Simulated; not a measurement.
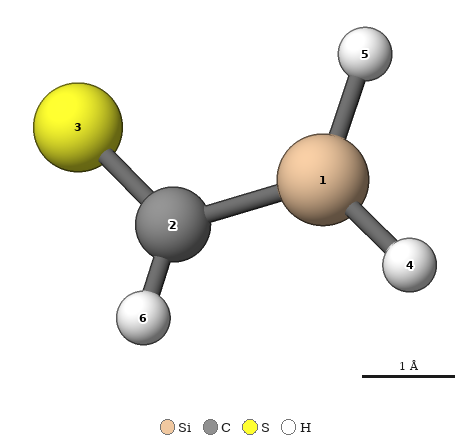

**Figure 1.** The input geometry (ball-and-stick view, seen at a tilt; atoms are numbered from 1 in the order of the input). Bond lengths as drawn: C–H 1.09 Å, C–S 1.66 Å, C–Si 1.77 Å and H–Si 1.47 to 1.48 Å.

# Single-point calculation of CH₃SSi

- system: CH₃SSi, multiplicity 2, SMILES [SiH2]C=S
- method: UKS B3LYP-D4/def2-TZVPP

The geometry is a minimum found at another level. The geometry comes from this level: PBE0-D4/def2-TZVP.

### Input file
```yaml
crystal:
  periodic: [false, false, false]
  atoms:
    - {symbol: Si, position_ang: [-0.501140, -0.090565, -0.701449]}
    - {symbol: C, position_ang: [0.605652, -0.039466, 0.680894]}
    - {symbol: S, position_ang: [0.483917, 1.142202, 1.835588]}
    - {symbol: H, position_ang: [-0.413964, -1.138647, -1.743267]}
    - {symbol: H, position_ang: [-1.554755, 0.930130, -0.839483]}
    - {symbol: H, position_ang: [1.380291, -0.803654, 0.767707]}
basis:
  gaussian: {orbitals: def2-TZVPP}
magnetization: {spin_polarized: true, initial_magnetization: 1}
hamiltonian: {xc: {name: B3LYP}, dispersion: d4}
```

Machine: 2 threads of Arm Neoverse V2, 23 GiB of memory available, shared host.

Command:
```bash
dft run in.yaml --threads 2 --pin off --events-out ev --progress --plain --max-ram 4352MiB
```

### What the program printed
```
Functional definition: B3LYP
  name "B3LYP"
  cite "Stephens, Devlin, Chabalowski & Frisch, J. Phys. Chem. 98, 11623 (1994) doi:10.1021/j100096a001"
  cite "Becke, Phys. Rev. A 38, 3098 (1988) doi:10.1103/PhysRevA.38.3098"
  cite "Lee, Yang & Parr, Phys. Rev. B 37, 785 (1988) doi:10.1103/PhysRevB.37.785"
  cite "Vosko, Wilk & Nusair, Can. J. Phys. 58, 1200 (1980) doi:10.1139/p80-159"
  parameter a0 = 0.2
  parameter ax = 0.72
  parameter ac = 0.81
  exchange = (1 - a0 - ax)*slater_x + ax*b88_x + a0*exact_x
  correlation = (1 - ac)*vwn_rpa_c + ac*lyp_c
944 factors; their error is unknown
mean field evaluation 1: about -19791.6279 eV, gradient 3.8e1 eV
mean field evaluation 2: about -19771.0683 eV, gradient 6.4e1 eV
mean field evaluation 4: about -19798.6135 eV, gradient 6.0e0 eV
mean field evaluation 8: about -19798.8720 eV, gradient 8.1e-2 eV
mean field evaluation 16: about -19798.8871 eV, gradient 2.9e-4 eV
mean field -19798.88713064 eV, -727.5956818835 hartree, gradient 2.5e-5 eV, S^2 0.769392; 2 other end points of the search recorded, 0 dependent functions left out
reference -19798.88736685 eV, -727.5956905639 hartree; 20, 19 occupied and 137, 138 virtual orbitals, 944 factors
Total energy: -19799.11114703 eV, -727.6039143339 hartree
```

### Results in brief

| quantity | value |
| --- | --- |
| outcome | converged |
| total energy | −19799.1111 eV |
| mean-field energy | −19798.8874 eV |
| dispersion energy | −0.2238 eV |
| ⟨S²⟩ | 0.769 |
| SCF solution under orbital rotations | stable |
| wall time | 5.5 s (CPU time 11 s) |
| peak memory | 0.38 GiB |
